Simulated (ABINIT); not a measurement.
# BeS (F-43m): G0W0 with ABINIT, start to end, part 2 of 2

Aim: the G0W0 gap of BeS (F-43m) on PBE, step by step.

ABINIT 10.8.3; PBE and many-body steps on it, plane waves. Known limits of the many-body steps: not at the basis limit; coarse k mesh.

So far. Step 2 (Ground state): The gap is indirect, with the least direct gap 2.55 eV higher. Step 3 (Bands along the symmetry lines): The gap is 3.114 eV, as in the run before at this level.

The database entry behind the starting cell differs from later determinations by our own check (0.1 to 0.3 % short, probably kX units), so it need not match the best structure at ambient conditions.

## Step 4: Empty states on the mesh, 4×4×4 mesh, 30 bands

Level of this step: DFT, PBE, plane waves, norm-conserving pseudopotentials (ABINIT).

The sums over transitions need many empty states on a uniform mesh; this step solves for them.

The input, run.abi:

```
acell 3*1.0 Angstrom
rprim 
  0.000000000000 2.425000000000 2.425000000000
  2.425000000000 -0.000000000000 2.425000000000
  2.425000000000 2.425000000000 -0.000000000000
ntypat 2
znucl 4 16
natom 2
typat 1 2
xred 
  0.000000000000 0.000000000000 0.000000000000
  0.250000000000 0.250000000000 0.250000000000
pp_dirpath "pseudos"
pseudos "Be.upf, S.upf"
ecut 38
ngkpt 4 4 4
nshiftk 1
shiftk 0 0 0
kptopt 1
chksymbreak 0
iscf -2
irdden 1
istwfk *1
nband 30
nbdbuf 4
tolwfr 1e-09
nstep 60
prtvol 0
indata_prefix "in"
outdata_prefix "out"
tmpdata_prefix "tmp"
```

Started as:

```sh
> OMP_NUM_THREADS=1 mpirun -n 4 abinit run.abi > log
```

Numbers of over 12 decimals in the logs are rounded to 6 here.

Output:

```text
.Version 10.8.3 of ABINIT. v10.8.2 released Aug 2026.

 Symmetries : space group F-4 3 m (#216); Bravais cF (face-center cubic)
[... echo of the input left out ...]
== DATASET  1 ==================================================================
-   mpi_nproc: 4, omp_nthreads: 1 (-1 if OMP is not activated)

--- !DatasetInfo
iteration_state: {dtset: 1, }
dimensions: {natom: 2, nkpt: 8, mband: 30, nsppol: 1, nspinor: 1, nspden: 1, mpw: 2180, }
cutoff_energies: {ecut:  38.0, pawecutdg:  -1.0, }
electrons: {nelect:   1.00000000E+01, charge:   0.00000000E+00, occopt:   1.00000000E+00, tsmear:   1.00000000E-02, }

 Real(R)+Recip(G) space primitive vectors, cartesian coordinates (Bohr,Bohr^-1):
 R(1)=  0.0000000  4.5825859  4.5825859  G(1)= -0.1091087  0.1091087  0.1091087
 R(2)=  4.5825859  0.0000000  4.5825859  G(2)=  0.1091087 -0.1091087  0.1091087
 R(3)=  4.5825859  4.5825859  0.0000000  G(3)=  0.1091087  0.1091087 -0.1091087
 Unit cell volume ucvol=  1.9246946E+02 bohr^3
 Angles (23,13,12)=  6.00000000E+01  6.00000000E+01  6.00000000E+01 degrees

 getcut: wavevector=  0.0000  0.0000  0.0000  ngfft=  36  36  36
         ecut(hartree)=     38.000   => boxcut(ratio)=   2.00180

--- Pseudopotential description ------------------------------------------------
- Be Generated using ONCVPSP code by D. R. Hamann
-  4.00000   4.00000  171031                  znucl, zion, pspdat
12 -101130 1 -1 1358                          pspcod,pspxc,lmax,lloc,mmax
     nproj     2     2     0
  pspatm : epsatm=    3.09777737
         --- l  ekb(1:nproj) -->
             0   -6.963791   -2.566656
             1   -2.597416   -0.573818
 pspatm: atomic psp has been read  and splines computed

- S Generated using ONCVPSP code by D. R. Hamann
- 16.00000   6.00000  171031                  znucl, zion, pspdat
12 -101130 2 -1 1146                          pspcod,pspxc,lmax,lloc,mmax
     nproj     2     2     2
  pspatm : epsatm=    9.01821529
         --- l  ekb(1:nproj) -->
             0    6.763951    0.574108
[...]
pspatm: atomic psp has been read  and splines computed

--------------------------------------------------------------------------------

================================================================================
 prteigrs : about to open file out_EIG
 Non-SCF case, kpt    1 (  0.00000  0.00000  0.00000), residuals and eigenvalues=
  8.25E-11  9.11E-11  2.47E-10  8.42E-10  8.55E-10  1.03E-10  2.13E-10  6.12E-10
  1.41E-10  7.81E-11  3.38E-10  6.91E-10  4.18E-11  1.02E-10  7.95E-10  8.05E-10
  1.61E-10  2.08E-10  3.83E-10  4.14E-10  4.44E-10  1.77E-10  7.70E-10  3.33E-10
  8.98E-10  3.14E-10  7.66E-10  8.08E-05  7.01E-04  1.51E-04
 -3.4963E+00 -3.6259E-01  1.4045E-01  1.4045E-01  1.4045E-01  3.4860E-01
  3.4860E-01  3.4860E-01  3.5691E-01  6.0540E-01  6.0540E-01  6.8921E-01
  7.4886E-01  7.4886E-01  7.4886E-01  9.3957E-01  1.1893E+00  1.1893E+00
  1.1893E+00  1.3611E+00  1.3611E+00  1.3611E+00  1.4033E+00  1.4033E+00
  1.6207E+00  1.6207E+00  1.6207E+00  1.9595E+00  1.9654E+00  1.9690E+00
 prteigrs : prtvol=0 or 1, do not print more k-points.

--- !ResultsGS
iteration_state: {dtset: 1, }
comment   : Summary of ground state results
lattice_vectors:
- [  0.0000000,   4.5825859,   4.5825859, ]
- [  4.5825859,  -0.0000000,   4.5825859, ]
- [  4.5825859,   4.5825859,  -0.0000000, ]
lattice_lengths: [   6.48076,    6.48076,    6.48076, ]
lattice_angles: [ 60.000,  60.000,  60.000, ] # degrees, (23, 13, 12)
lattice_volume:   1.9246946E+02
convergence: {deltae:  0.000E+00, res2:  0.000E+00, residm:  9.685E-10, diffor:  0.000E+00, }
etotal    :  -2.50699179E+01
entropy   :   0.00000000E+00
fermie    :   1.40452550E-01
cartesian_stress_tensor: null
pressure_GPa: null
xred      :
- [  0.0000E+00,   0.0000E+00,   0.0000E+00, Be]
- [  2.5000E-01,   2.5000E-01,   2.5000E-01,  S]
cartesian_forces: null
force_length_stats: {min: null, max: null, mean: null, }

 Integrated electronic density in atomic spheres:
 ------------------------------------------------
 Atom  Sphere_radius  Integrated_density
[...]
================================================================================

 ----iterations are completed or convergence reached----

 Mean square residual over all n,k,spin=   33.961E-11; max=  96.851E-11
 reduced coordinates (array xred) for    2 atoms
       0.000000000000      0.000000000000      0.000000000000
       0.250000000000      0.250000000000      0.250000000000

 cartesian coordinates (angstrom) at end:
    1      0.000000     0.000000     0.000000
    2      1.212500     1.212500     1.212500
 length scales=  1.889726125908  1.889726125908  1.889726125908 bohr
              =  1.000000000000  1.000000000000  1.000000000000 angstroms
 prteigrs : about to open file out_EIG
 Eigenvalues (hartree) for nkpt=   8  k points:
 kpt#   1, nband= 30, wtk=  0.01563, kpt=  0.0000  0.0000  0.0000 (reduced coord)
  -3.49631   -0.36259    0.14045    0.14045    0.14045    0.34860    0.34860    0.34860
   0.35691    0.60540    0.60540    0.68921    0.74886    0.74886    0.74886    0.93957
   1.18935    1.18935    1.18935    1.36106    1.36106    1.36106    1.40327    1.40327
   1.62066    1.62066    1.62066    1.95955    1.96542    1.96900
 prteigrs : prtvol=0 or 1, do not print more k-points.

== END DATASET(S) ==============================================================
================================================================================

 -outvars: echo values of variables after computation  --------
            nband          30
             nkpt           8
          spgroup         216
 [... the other variables as echoed above ...]

 Calculation completed.
```

The job ended after 3.4 s (4 MPI ranks of Arm Neoverse V1, shared host; peak memory 0.25 GiB).

Numbers from this step:

* gap: 3.114 eV
* k of the valence top: 0, 0, 0
* k of the conduction bottom: 0.5, 0.5, 0
* least direct gap: 5.664 eV
* k points computed: 8
* lowest point of the top converged band, above the valence top: 37.24 eV

On this mesh the gap is 3.114 eV.

## Step 5: Screening, 4×4×4 mesh, 26 bands, screening to 108.8 eV

The RPA dielectric matrix is built and inverted for each q.

This step: RPA screening on PBE, plane waves, norm-conserving pseudopotentials.

Changes to run.abi since step 4:

```diff
@@ -20,10 +20,11 @@
 chksymbreak 0
-iscf -2
-irdden 1
 istwfk *1
-nband 30
-nbdbuf 4
-tolwfr 1e-09
-nstep 60
-prtvol 0
+occopt 1
+irdwfk 1
+optdriver 3
+nband 26
+ecuteps 4
+inclvkb 2
+awtr 1
+symchi 1
 indata_prefix "in"
```

Output:

```text
.Version 10.8.3 of ABINIT. v10.8.2 released Aug 2026.

 Symmetries : space group F-4 3 m (#216); Bravais cF (face-center cubic)
[... echo of the input left out ...]
== DATASET  1 ==================================================================
-   mpi_nproc: 4, omp_nthreads: 1 (-1 if OMP is not activated)

--- !DatasetInfo
iteration_state: {dtset: 1, }
dimensions: {natom: 2, nkpt: 8, mband: 26, nsppol: 1, nspinor: 1, nspden: 1, mpw: 2180, }
cutoff_energies: {ecut:  38.0, pawecutdg:  -1.0, }
electrons: {nelect:   1.00000000E+01, charge:   0.00000000E+00, occopt:   1.00000000E+00, tsmear:   1.00000000E-02, }

 SCREENING: Calculation of the susceptibility and dielectric matrices

 Based on a program developped by R.W. Godby, V. Olevano, G. Onida, and L. Reining.
 Incorporated in ABINIT by V. Olevano, G.-M. Rignanese, and M. Torrent.
.Using double precision arithmetic ; gwpc =  8

[... cell and pseudopotentials left out ...]
--------------------------------------------------------------------------------

 ==== K-mesh for the wavefunctions ====
 Number of points in the irreducible wedge :     8
[... list of points left out ...]
 Together with 24 symmetry operations and time-reversal symmetry
 yields    64 points in the full Brillouin Zone.

 ==== Q-mesh for the screening function ====
 Number of points in the irreducible wedge :     8
[... list of points left out ...]
 Together with 24 symmetry operations and time-reversal symmetry
 yields    64 points in the full Brillouin Zone.

 setmesh: FFT mesh size selected  =    24x   24x   24
          total number of points  =        13824

 vcoul_init : cutoff-mode = AUXILIARY_FUNCTION
 q-points for optical limit:   1
     1)      0.000010    0.000020    0.000030

- screening: taking advantage of time-reversal symmetry
- Maximum band index for partially occupied states nbvw = 5
- Remaining bands to be divided among processors   nbcw = 21
- Number of bands treated by each node ~5

 Number of electrons calculated from density =   10.0000; Expected =   10.0000
 average of density, n =  0.051956
 r_s =    1.6625
 omega_plasma =   21.9874 [eV]

 calculating chi0 at frequencies [eV] :
  1    0.000000E+00    0.000000E+00
  2    0.000000E+00    2.198744E+01

--------------------------------------------------------------------------------
  q-point number  1        q = ( 0.000000, 0.000000, 0.000000) [r.l.u.]
--------------------------------------------------------------------------------
[... chi0 elements left out ...]
 For q-point:  0.000010 0.000020 0.000030
  dielectric constant =   5.7398
  dielectric constant without local fields =   6.6407

  Average fulfillment of the sum rule on Im[epsilon] for q-point    1 :     47.79  [%]
[... wings left out ...]
  q-point number  2        q = ( 0.250000, 0.000000, 0.000000) [r.l.u.]
--------------------------------------------------------------------------------
[... chi0 elements left out ...]
  Average fulfillment of the sum rule on Im[epsilon] for q-point    2 :     69.18  [%]

 [... 6 further q-points ...]
```

It took 3.3 s on 4 MPI ranks; peak memory 0.35 GiB; 13 s of CPU time.

This step gave:

* ε∞ with local fields, on this mesh, along the program's q direction: 5.740
* the same without local fields: 6.641
* plasma frequency: 21.99 eV
* plane waves in the screening matrix: 65

Local fields lower ε∞ by 14 %. On a Γ-centred mesh this coarse the value itself is usually too large, while a short band sum pulls it down.

## Step 6: Self-energy, 4×4×4 mesh, 26 bands, screening to 108.8 eV

The self-energy is evaluated for the states that the input lists, and the levels follow from it, in one-shot runs by the linearised quasiparticle equation.

This step: G0W0 on PBE, plane waves, norm-conserving pseudopotentials.

Changes to run.abi since step 5:

```diff
@@ -23,8 +23,17 @@
 irdwfk 1
-optdriver 3
+optdriver 4
 nband 26
+gwcalctyp 0
+ecutsigx 38
+symsigma 1
+nkptgw 2
+kptgw 
+  0.0000000000 0.0000000000 0.0000000000
+  0.5000000000 0.5000000000 0.0000000000
+bdgw 
+  3 8
+  4 7
 ecuteps 4
-inclvkb 2
-awtr 1
-symchi 1
+irdscr 1
+ppmodel 1
 indata_prefix "in"
```

Output:

```text
.Version 10.8.3 of ABINIT. v10.8.2 released Aug 2026.

 Symmetries : space group F-4 3 m (#216); Bravais cF (face-center cubic)
[... echo of the input left out ...]
== DATASET  1 ==================================================================
-   mpi_nproc: 4, omp_nthreads: 1 (-1 if OMP is not activated)

--- !DatasetInfo
iteration_state: {dtset: 1, }
dimensions: {natom: 2, nkpt: 8, mband: 26, nsppol: 1, nspinor: 1, nspden: 1, mpw: 2180, }
cutoff_energies: {ecut:  38.0, pawecutdg:  -1.0, }
electrons: {nelect:   1.00000000E+01, charge:   0.00000000E+00, occopt:   1.00000000E+00, tsmear:   1.00000000E-02, }

 SIGMA: Calculation of the GW corrections

 Based on a program developped by R.W. Godby, V. Olevano, G. Onida, and L. Reining.
 Incorporated in ABINIT by V. Olevano, G.-M. Rignanese, and M. Torrent.
.Using double precision arithmetic ; gwpc =  8

[... cell and pseudopotentials left out ...]
--------------------------------------------------------------------------------

 ==== K-mesh for the wavefunctions ====
 Number of points in the irreducible wedge :     8
[... list of points left out ...]
 Together with 24 symmetry operations and time-reversal symmetry
 yields    64 points in the full Brillouin Zone.

 ==== Q-mesh for screening function ====
 Number of points in the irreducible wedge :     8
[... list of points left out ...]
 Together with 24 symmetry operations and time-reversal symmetry
 yields    64 points in the full Brillouin Zone.

 vcoul_init : cutoff-mode = AUXILIARY_FUNCTION
 q-points for optical limit:   1
     1)      0.000010    0.000020    0.000030
 setmesh: FFT mesh size selected  =    36x   36x   36
          total number of points  =        46656

 Number of electrons calculated from density =   10.0000; Expected =   10.0000
 average of density, n =  0.051956
 r_s =    1.6625
 omega_plasma =   21.9874 [eV]

 === KS Band Gaps ===
  >>>> For spin  1
   Minimum direct gap =   5.6639 [eV], located at k-point      :   0.0000  0.0000  0.0000
   Fundamental gap    =   3.1135 [eV], Top of valence bands at :   0.0000  0.0000  0.0000
                                       Bottom of conduction at :   0.5000  0.5000  0.0000
 SIGMA fundamental parameters:
 PLASMON POLE MODEL  1
 number of plane-waves for SigmaX                 2109
 number of plane-waves for SigmaC and W             65
 number of plane-waves for wavefunctions          2109
 number of bands                                    26
 number of independent spin polarizations            1
 number of spinorial components                      1
 number of k-points in IBZ                           8
 number of q-points in IBZ                           8
 number of symmetry operations                      24
 number of k-points in BZ                           64
 number of q-points in BZ                           64
 number of frequencies for dSigma/dE                 9
 frequency step for dSigma/dE [eV]                0.25
 number of omega for Sigma on real axis              0
 max omega for Sigma on real axis  [eV]           0.00
 zcut for avoiding poles [eV]                     0.10

 EPSILON^-1 parameters (SCR file):
 dimension of the eps^-1 matrix on file             65
 dimension of the eps^-1 matrix used                65
 number of plane-waves for wavefunctions          2109
 number of bands                                    26
 number of q-points in IBZ                           8
 number of frequencies                               2
 number of real frequencies                          1
 number of imag frequencies                          1

 matrix elements of self-energy operator (all in [eV])

 Perturbative Calculation

--- !SelfEnergy_ee
iteration_state: {dtset: 1, }
kpoint     : [   0.000,    0.000,    0.000, ]
spin       : 1
KS_gap     :    5.664
QP_gap     :    7.475
Delta_QP_KS:    1.811
data: !SigmaeeData |
     Band     E0 <VxcDFT>   SigX SigC(E0)      Z dSigC/dE  Sig(E)    E-E0       E
        3   3.822 -13.734 -16.694   2.291   0.800  -0.251 -14.269  -0.536   3.286
        4   3.822 -13.734 -16.694   2.291   0.800  -0.251 -14.269  -0.536   3.286
        5   3.822 -13.734 -16.694   2.291   0.800  -0.251 -14.269  -0.536   3.286
        6   9.486 -11.063  -5.752  -3.748   0.816  -0.226  -9.788   1.275  10.761
        7   9.486 -11.063  -5.752  -3.748   0.816  -0.226  -9.788   1.275  10.761
        8   9.486 -11.063  -5.752  -3.748   0.816  -0.226  -9.788   1.275  10.761

--- !SelfEnergy_ee
iteration_state: {dtset: 1, }
kpoint     : [   0.500,    0.500,    0.000, ]
spin       : 1
KS_gap     :    5.752
QP_gap     :    7.239
Delta_QP_KS:    1.487
data: !SigmaeeData |
     Band     E0 <VxcDFT>   SigX SigC(E0)      Z dSigC/dE  Sig(E)    E-E0       E
        4   1.183 -12.598 -16.427   2.867   0.790  -0.265 -13.358  -0.759   0.424
        5   1.183 -12.598 -16.427   2.867   0.790  -0.265 -13.358  -0.759   0.424
        6   6.935  -9.342  -5.026  -3.437   0.828  -0.208  -8.614   0.728   7.663
        7   8.740 -10.497  -5.690  -3.557   0.822  -0.216  -9.469   1.028   9.768

== END DATASET(S) ==============================================================
================================================================================

 -outvars: echo values of variables after computation  --------
           etotal      0.0000000000E+00
            nband          26
             nkpt           8
          spgroup         216
 [... the other variables as echoed above ...]

 Calculation completed.
```

Run time: 2.3 s. Hardware: 4 MPI ranks; peak memory 0.11 GiB; 8.9 s of CPU time.

Numbers from this step:

```yaml
g0w0_gap_on_the_points_computed: 4.377 eV
starting_gap_on_the_mesh: 3.114 eV
k_of_the_valence_top: 0, 0, 0
k_of_the_conduction_bottom: 0.5, 0.5, 0
z_at_the_valence_top: 0.8
z_at_the_conduction_bottom: 0.828
least_direct_g0w0_gap_on_the_computed_points: 7.239 eV
```

The gap on the mesh goes from 3.11 eV to 4.38 eV, a correction of +1.26 eV.

Limits: finite bands, cutoff and mesh; coarse k mesh. v1 is the top filled band, c1 the lowest empty one. Levels before and after the correction, in eV, zero at the valence-band top of each column:

```csv
,conduction bottom,valence top
Kohn-Sham,3.11,0.00
G0W0,4.38,0.00
```

```csv
,level,energy (eV)
Kohn-Sham,Γ v3-v1,0.000
Kohn-Sham,Γ c1-c3,5.664
Kohn-Sham,(0.5 0.5 0) v2-v1,-2.638
Kohn-Sham,(0.5 0.5 0) c1,3.114
Kohn-Sham,(0.5 0.5 0) c2,4.918
G0W0,Γ v3-v1,0.000
G0W0,Γ c1-c3,7.475
G0W0,(0.5 0.5 0) v2-v1,-2.862
G0W0,(0.5 0.5 0) c1,4.377
G0W0,(0.5 0.5 0) c2,6.482
```

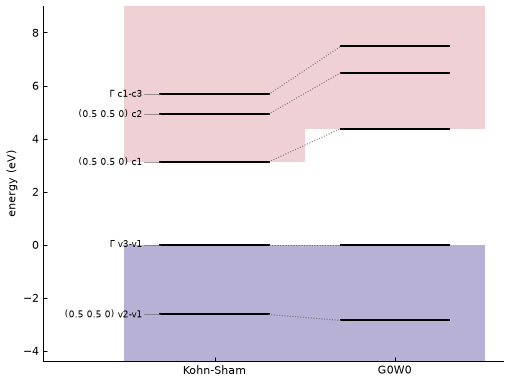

Levels before and after the correction. Shaded: valence and conduction bands.

## Step 7: Where the time went

Times are wall times on 4 MPI ranks of Arm Neoverse V1, shared host, good to a factor of about two.

```csv
step,time,share,memory (GiB)
ground state,6.9 s,31 %,0.29
bands along the symmetry lines,6.1 s,28 %,0.26
empty states on the mesh,3.4 s,15 %,0.25
screening,3.3 s,15 %,0.35
self-energy,2.3 s,11 %,0.11
```

## Step 8: Summary of results

| Quantity | Value |
| --- | --- |
| PBE gap | 3.11 eV, indirect |
| G0W0 gap on the mesh | 4.38 eV |
| GW settings | 4×4×4 mesh, 26 bands, screening to 108.8 eV, Godby-Needs plasmon pole |
| known limits | not at the basis limit; coarse k mesh |

In words: G0W0 moves the gap on the mesh from 3.11 eV to 4.38 eV (+1.26 eV), with Z of 0.80 and 0.83 at the edges. Local fields lower the RPA ε∞ on this mesh from 6.64 to 5.74; a Γ-centred mesh this coarse tends to raise both, most where the direct gap is narrow, while a short band sum lowers them. Only 2 of the mesh's irreducible points were corrected, so a valley elsewhere could overtake. Bands and cutoff are finite, so the gap is not at the basis limit. The miss can reach some tenths of an eV and take either sign; the mesh is an error of its own. In the G0W0 run levels were corrected at 2 k points alone, so a gap called «on the mesh» is the least over those, and an edge elsewhere would be missed. The 4×4×4 mesh is coarse for this cell, which bears on the long-range parts of exchange and screening.

[Paths, hosts, dates, memory and timing lines, banners, echoed tables and standing remarks are left out of the program output.]

[Logs are printed without paths, hosts, clocks, repeated set-up lines and the standing remarks that a program may print on its own settings, such as how far it seeks lower states.]

[Runs of the session that timed out or met a known fault of the program may be left out.]

[Hosts, paths, dates, database ids (printed as entryN), source tags and the programs' standing remarks are cut or masked in the printed files.]

[G0W0 gaps are taken among the corrected bands and points alone; a level outside them can change the order at an edge.]

[Where the unnamed code stands beside ABINIT at settings called matched, ABINIT's density can come from a denser mesh and the files from another edition; pairs whose starting gaps differed by over 0.03 eV were left out, so agreement reads better than it is.]
